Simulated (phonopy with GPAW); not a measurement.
# WB₂: zone-centre modes as displacements

WB₂ (space group P6/mmm, No. 191). Drawn are two of the zone-centre modes. The arrows give direction and relative size of each atom's displacement. Modes computed with LDA in GPAW and phonopy by finite displacements in a 1 × 1 × 1 supercell.

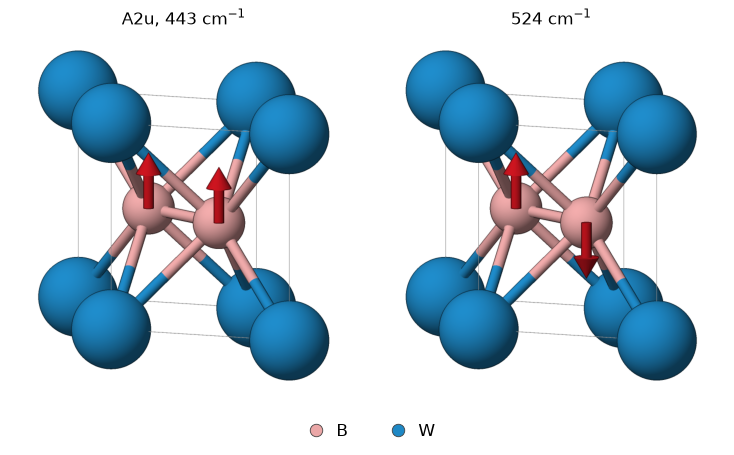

The A2u mode at 443 cm⁻¹: B has 89 % of the kinetic energy. The mode at 524 cm⁻¹: only B atoms move.

Cost of the run (GPAW, forces on displaced supercells, LDA, B2W, 3 atoms, k-mesh 18×18×12, supercell 1×1×1): 5.1 min of wall time on 4 MPI ranks of Arm Neoverse V1, shared host.
